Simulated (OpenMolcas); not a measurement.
Multiconfigurational calculation for V⁴⁺

System: V⁴⁺, among 4 point charges of −1 e at 1.82 Å, tetrahedron (Td), whose field is part of the energies.
Method: state-averaged SS-CASPT2, IPEA shift 0.25, imaginary shift 0.1 hartree, closed shells 3s 3p correlated, active space 1 electron in the shell 3d, basis ANO-RCC-VDZP, DKH2 scalar Hamiltonian, spin-orbit coupling by RASSI with atomic mean-field integrals (OpenMolcas).

## The input
```
&GATEWAY
Coord
1

V 0.0 0.0 0.0
Basis=ANO-RCC-VDZP
Group=NoSym
NoMove
AngMom=0.0 0.0 0.0
AMFI
XField
4 Angstrom 0
1.050777 1.050777 1.050777 -1.000000
1.050777 -1.050777 -1.050777 -1.000000
-1.050777 1.050777 -1.050777 -1.000000
-1.050777 -1.050777 1.050777 -1.000000
&SEWARD
&RASSCF
FileOrb=start.orb
Symmetry=1
Spin=2
nActEl=1 0 0
Inactive=9
Ras2=5
CIRoot=5 5 1
SDav=5
CIMx=300
Iter=120 100
PrWF=0.3
OrbListing=Nothing
MaxOrb=0
>>> COPY $Project.JobIph JOB001
&RASSI
NrOfJobIphs=1 5
1 2 3 4 5
IphNames
JOB001
EJob
SpinOrbit
DIPRint=1.0
SOCoupling=1000.0
Subsets=2
Property=9
'ANGMOM' 1 'ANGMOM' 2 'ANGMOM' 3 'MLTPL  1' 1 'MLTPL  1' 2 'MLTPL  1' 3
'AMFI' 1 'AMFI' 2 'AMFI' 3
SOProperty=3
'ANGMOM' 1 'ANGMOM' 2 'ANGMOM' 3
>>> COPY JOB001 $Project.JobIph
&CASPT2
Multistate=5 1 2 3 4 5
NoMult
Frozen=5
IPEA=0.25
Imaginary=0.1
MaxIter=60
WThr=0.0 0.3 0.05
PrWF=0.5
NoMix
```

The file start.orb holds starting orbitals from an earlier step. A driver script formed the levels outside the program, from RASSI's spin-orbit matrix and the CASPT2 energies (for multi-state variants, the effective Hamiltonian), averaged over the components of each term or state. The log and the time are those of the CASPT2 step.

## Log (extracts)
```
--- CASPT2 ---
Orbital specifications:
      -----------------------

      Symmetry species                           1
                                                 a
      Frozen orbitals                            5
      Inactive orbitals                          4
      Active orbitals                            5
      Secondary orbitals                        20
      Deleted orbitals                           0
      Number of basis functions                 34
Type of calculation                        SS-CASPT2
      Fock operator                              state-specific
      IPEA shift                                 0.25
      Real shift                                 0.00
      Imaginary shift                            0.10
      The input orbitals will be transformed to quasi-canonical
Reference energy:        -949.3426479364
      E2 (Non-variational):      -0.1931193558
      Shift correction:          -0.0000665072
      E2 (Variational):          -0.1931858630
      Total energy:            -949.5358337994
      Residual norm:              0.0000002566
      Reference weight:           0.96636
      Contributions to the CASPT2 correlation energy
      Active & Virtual Only:         -0.0000000001
      One Inactive Excited:          -0.0365311551
      Two Inactive Excited:          -0.1565882007
Reference energy:        -949.3426479364
      E2 (Non-variational):      -0.1931988364
      Shift correction:          -0.0000666680
      E2 (Variational):          -0.1932655044
      Total energy:            -949.5359134408
      Residual norm:              0.0000002601
      Reference weight:           0.96633
      Contributions to the CASPT2 correlation energy
      Active & Virtual Only:         -0.0000000001
      One Inactive Excited:          -0.0366132119
      Two Inactive Excited:          -0.1565856245
::    CASPT2 Root  1     Total energy:   -949.53583380
::    CASPT2 Root  2     Total energy:   -949.53591344
::    CASPT2 Root  3     Total energy:   -949.52990133
::    CASPT2 Root  4     Total energy:   -949.52990490
::    CASPT2 Root  5     Total energy:   -949.52945789
```

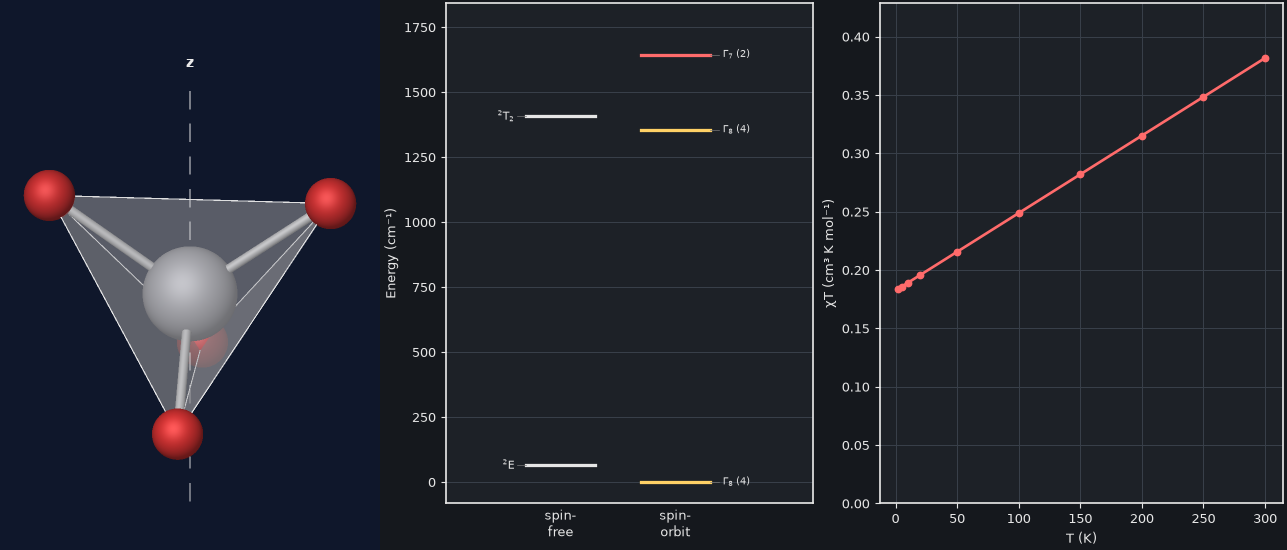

Fig. 1: V⁴⁺ (3d) among 4 point charges of −1 e at 1.82 Å, arranged as: tetrahedron (Td), with its levels and susceptibility. Labels give the representation in O, Td, D4 or D3 as the site allows (double group for half-integer spin) where it could be assigned and, in brackets, the degeneracy; spin-free states, where drawn, share the zero of the spin-orbit levels. Powder susceptibility by Van Vleck's formula. The ground level is Γ₈, 4-fold degenerate, 100 % from states of spin multiplicity 2. The next level lies at 1,360 cm⁻¹ (Γ₈). The lowest spin-free state is ²E, from the free-ion D term; of the same spin there follows at 1,340 cm⁻¹ (²T₂) above it. A ligand-field fit to the spin-free states gives |10Dq| = 1,340 cm⁻¹. χT is 0.184 cm³ K mol⁻¹ at 2 K and 0.382 at 300 K, an effective moment of 1.75 μB.

## Summary

| quantity | value |
| --- | --- |
| outcome | converged |
| energy of the lowest spin-free term | −949.53587 hartree |
| energy of the lowest spin-orbit level | −949.53617 hartree |
| CASPT2 correlation energy | −0.1932 hartree |
| largest spread among components of a term | 98.1 cm⁻¹ |
| lowest reference weight | 0.966 |
| hardware | 1 CPU thread, shared host |
| wall time | 0.62 s |

## Notes

The components of ²T2, which symmetry makes degenerate, are split by 98 cm⁻¹ in CASPT2. This is an artefact; the levels of such states rest on averages and are uncertain by about as much. Caveats: point charges lack covalency, field too small at true ligand charges.
